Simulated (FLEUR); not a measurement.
# Ta$_{3}$Cu: 5 runs along one coordinate

System: Ta$_{3}$Cu (I4/mmm, 4 atoms in the cell).
Method: Kohn-Sham DFT of a periodic cell, LDA, all-electron, no spin polarisation (FLEUR MaX-R8.1 (later development tree)).

The 5 runs differ only in the geometry, by an even scaling of the cell at fixed fractional positions. The structure derives from a Materials Project entry.

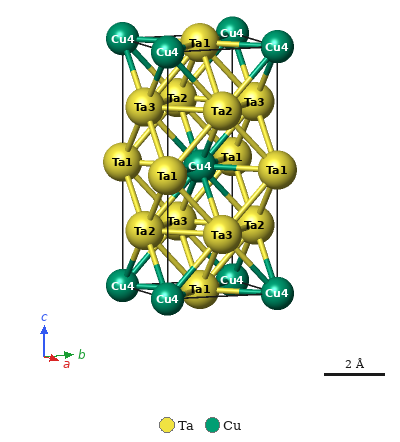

Figure 1. The structure of run 3 (ball-and-stick view of the cell 2 times as large as that of the calculation, set on its symmetry axes, seen slightly off an axis; atoms are numbered from 1 in the order of the input). An atom can appear more than once, as a periodic image.

## Input of run 3
```
<?xml version="1.0" encoding="UTF-8" standalone="no"?>
<fleurInput fleurInputVersion="0.39">
   <comment>
      Ta3Cu                                                                                               
   </comment>
   <calculationSetup>
      <cutoffs Kmax="4.56" Gmax="14.1" GmaxXC="14.1" numbands="0"/>
      <scfLoop itmax="60" minDistance="0.00001" maxIterBroyd="15" imix="Anderson" alpha="0.05" precondParam="0.0" spinf="2.0" sdNocoIR="T"/>
      <coreElectrons ctail="T" frcor="F" kcrel="0" coretail_lmax="0"/>
      <xcFunctional name="vwn" relativisticCorrections="F"/>
      <magnetism jspins="1"/>
      <soc l_soc="F" theta="0.0" phi="0.0" spav="F"/>
      <expertModes spex="0" secvar="F"/>
      <geometryOptimization l_f="F" forcealpha="1.0" forcemix="BFGS" epsdisp="0.00001" epsforce="0.00001"/>
      <ldaU l_linMix="F" mixParam="0.05" spinf="1.0"/>
   </calculationSetup>
   <cell>
      <bzIntegration valenceElectrons="100.0" mode="hist" fermiSmearingEnergy="0.00183747">
         <kPointListSelection listName="default-1"/>
         <!-- k-points included here -->
         <xi:include xmlns:xi="http://www.w3.org/2001/XInclude" href="kpts.xml"> </xi:include>
      </bzIntegration>
      <!-- symmetry operations included here -->
      <xi:include xmlns:xi="http://www.w3.org/2001/XInclude" href="sym.xml"> </xi:include>
      <bulkLattice scale="1.0000000000">
         <bravaisMatrix>
            <row-1>   -3.7917486970927721     3.7917486970927721     7.9522887857579816</row-1>
            <row-2>    3.7917486970927721    -3.7917486970927721     7.9522887857579816</row-2>
            <row-3>    3.7917486970927721     3.7917486970927721    -7.9522887857579816</row-3>
         </bravaisMatrix>
      </bulkLattice>
   </cell>
   <atomSpecies>
      <species name="Tantalum (Ta)" element="Ta" atomicNumber="73">
         <mtSphere radius="2.41" gridPoints="819" logIncrement="0.016"/>
         <atomicCutoffs lmax="10" lnonsphr="10"/>
         <electronConfig flipSpins="F">
            <coreConfig>(1s1/2) (2s1/2) (2p1/2) (2p3/2) (3s1/2) (3p1/2) (3p3/2) (4s1/2) (3d3/2) (3d5/2) (4p1/2) (4p3/2) (4d3/2) (4d5/2)</coreConfig>
            <valenceConfig>(5s1/2) (5p1/2) (5p3/2) (6s1/2) (4f5/2) (4f7/2) (5d3/2) (5d5/2)</valenceConfig>
            <stateOccupation state="(5d3/2)" spinUp="0.600000" spinDown="0.600000"/>
            <stateOccupation state="(5d5/2)" spinUp="0.900000" spinDown="0.900000"/>
         </electronConfig>
         <energyParameters s="6" p="6" d="5" f="4"/>
         <lo type="SCLO" l="0" n="5" eDeriv="0"/>
         <lo type="SCLO" l="1" n="5" eDeriv="0"/>
         <lo type="SCLO" l="2" n="5" eDeriv="2"/>
         <lo type="SCLO" l="3" n="4" eDeriv="2"/>
      </species>
      <species name="Copper (Cu)" element="Cu" atomicNumber="29">
         <mtSphere radius="2.15" gridPoints="735" logIncrement="0.017"/>
         <atomicCutoffs lmax="9" lnonsphr="9"/>
         <electronConfig flipSpins="F">
            <coreConfig>(1s1/2) (2s1/2) (2p1/2) (2p3/2)</coreConfig>
            <valenceConfig>(3s1/2) (3p1/2) (3p3/2) (4s1/2) (3d3/2) (3d5/2)</valenceConfig>
            <stateOccupation state="(4s1/2)" spinUp="0.500000" spinDown="0.500000"/>
         </electronConfig>
         <energyParameters s="4" p="4" d="3" f="4"/>
         <lo type="SCLO" l="0" n="3" eDeriv="0"/>
         <lo type="SCLO" l="1" n="3" eDeriv="0"/>
         <lo type="SCLO" l="1" n="3" eDeriv="1"/>
         <lo type="SCLO" l="2" n="3" eDeriv="2"/>
         <lo type="SCLO" l="3" n="4" eDeriv="2"/>
      </species>
   </atomSpecies>
   <atomGroups>
      <atomGroup species="Tantalum (Ta)">
         <relPos label="                   1">1.000/2.000 1.000/2.000 .0000000000</relPos>
         <force calculate="T" relaxXYZ="TTT"/>
      </atomGroup>
      <atomGroup species="Tantalum (Ta)">
         <relPos label="                   2">1.000/4.000 -1.000/4.000 1.000/2.000</relPos>
         <relPos label="                   3">-1.000/4.000 1.000/4.000 1.000/2.000</relPos>
         <force calculate="T" relaxXYZ="TTT"/>
      </atomGroup>
      <atomGroup species="Copper (Cu)">
         <relPos label="                   4">.0000000000 .0000000000 .0000000000</relPos>
         <force calculate="T" relaxXYZ="TTT"/>
      </atomGroup>
   </atomGroups>
   <output dos="F" band="F" slice="F">
      <checks vchk="F" cdinf="F"/>
      <bandDOS minEnergy="-.5*Htr" maxEnergy="0.5*Htr" sigma="0.015" storeEVData="T"/>
      <vacuumDOS vacdos="F" integ="F" star="F" nstars="0" locx1="0.0" locy1="0.0" locx2="0.0" locy2="0.0" nstm="0" tworkf="0.0"/>
      <unfoldingBand unfoldBand="F" supercellX="1" supercellY="1" supercellZ="1"/>
      <plotting iplot="0" polar="F">
         <plot TwoD="T" vec1="  1.0  0.0  0.0" vec2="  0.0  1.0  0.0" vec3="  0.0  0.0  1.0" zero="  0.0  0.0  0.0" file="plot"/>
      </plotting>
      <chargeDensitySlicing numkpt="0" minEigenval="0.0" maxEigenval="0.0" nnne="0" pallst="F"/>
      <specialOutput eonly="F"/>
      <moessbauerParams electricFieldGradient="T" isomerShift="T" coreHyperfine="T" valenceHyperfine="T"/>
      <magneticCircularDichroism mcd="F" energyLo="-10.0" energyUp="0.0"/>
   </output>
  <!-- We include the file relax.xml here to enable relaxations (see documentation) -->
  <xi:include xmlns:xi="http://www.w3.org/2001/XInclude" href="relax.xml"> <xi:fallback/> </xi:include>
</fleurInput>
```

Command:
```bash
inpgen -f crystal.txt -profile fastHighL; fleur_MPI
```

Run 2 has the same physical settings and fractional positions; its lattice vectors (Å) are:
```
  -1.979389    1.979389    4.151296
   1.979389   -1.979389    4.151296
   1.979389    1.979389   -4.151296
```

## Results, with one run withheld

```tsv
run	volume per atom (Å³)	free energy per atom, from the lowest run given (meV)
1	15.926	0.00
2	16.265	?
3	16.942	38.66
4	17.620	99.49
5	17.959	138.39
```

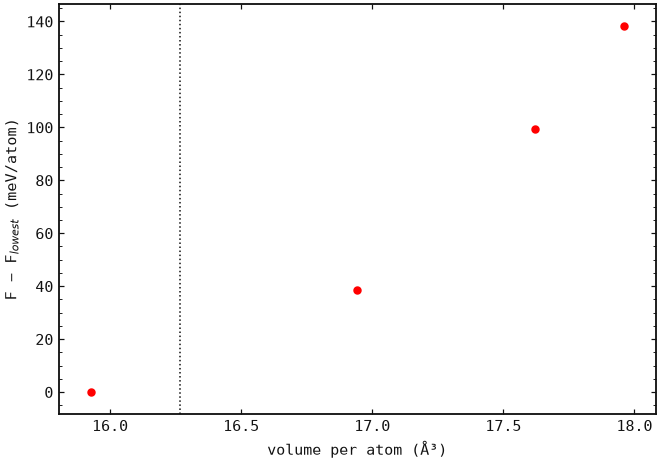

Figure 2. Free energy per atom of the runs given; the dotted line marks run 2.

Estimate the energy of run 2 from the others.

A quadratic polynomial in V^(−2/3) (the Birch–Murnaghan form), fitted to the 4 runs given, misses them by under 0.01 meV per atom. With x = V^(−2/3) − 0.15077 Å⁻², it reads F = 49.158 − 13459 x + 9.2108e+05 x² (meV per atom). At run 2 it gives 4.87 meV per atom, and the run itself gives 4.86. The fit has no minimum inside this range.

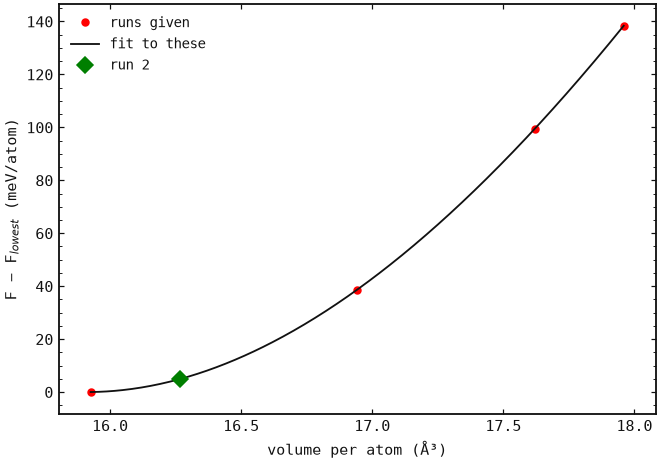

Figure 3. The fit and the withheld run.

## Output (run 2)
```
Welcome to FLEUR        (www.flapw.de)
      MaX-Release 8.1          (www.max-centre.eu)

 ========== k-point set info ==========
 Selected k-point list: default-1
 k-point list type: mesh
 9 x 9 x 9
 Number of k points: 75

 ------------Calculation Setup---------------------------
 Number of MPI-tasks      :            1
 Number of PE/node        :            1
 Number of OMP-threads    :            1
 Most efficient MPI parallelization for:
           1           3           5          15          25          75
 Additional eigenvalue parallelization possible
 Number of basis functions:          860
 Approximate size of matrices (H+S) per k-point:         0.011 GB
 --------------------------------------------------------

 Iteration:     1   Distance:      68.72447249 me/bohr^3

 Iteration:     2   Distance:      11.44287017 me/bohr^3

 Iteration:     3   Distance:      10.22047869 me/bohr^3

 Iteration:     4   Distance:       7.49734645 me/bohr^3

 Iteration:     5   Distance:       7.17469970 me/bohr^3

 Iteration:     6   Distance:       6.03027128 me/bohr^3

 Iteration:     7   Distance:       1.69183105 me/bohr^3

 Iteration:     8   Distance:       0.78266515 me/bohr^3

 Iteration:     9   Distance:       0.75801317 me/bohr^3

 Iteration:    10   Distance:       0.32947766 me/bohr^3

 Iteration:    11   Distance:       0.19326248 me/bohr^3

 Iteration:    12   Distance:       0.10055788 me/bohr^3

 Iteration:    13   Distance:       0.01209900 me/bohr^3

 Iteration:    14   Distance:       0.02070274 me/bohr^3

 Iteration:    15   Distance:       0.00355334 me/bohr^3

 Iteration:    16   Distance:       0.00235556 me/bohr^3

 Iteration:    17   Distance:       0.00178102 me/bohr^3

 Iteration:    18   Distance:       0.00074654 me/bohr^3

 Iteration:    19   Distance:       0.00037468 me/bohr^3

 Iteration:    20   Distance:       0.00021005 me/bohr^3

 Iteration:    21   Distance:       0.00014688 me/bohr^3

 Iteration:    22   Distance:       0.00003136 me/bohr^3

 Iteration:    23   Distance:       0.00001046 me/bohr^3

 Iteration:    24   Distance:       0.00000572 me/bohr^3

 ********************************************************************
 Run finished successfully
 Stop message:
   all done
 ********************************************************************
```

Notes: Spin–orbit coupling is left out, which matters for Ta.

Timing: 5 timed runs behind this (LDA equation of state; inputs of 4 atoms) needed 10 to 12 min of wall time each (median 11 min), on one thread of Arm Neoverse V2. The hosts were shared with other jobs.
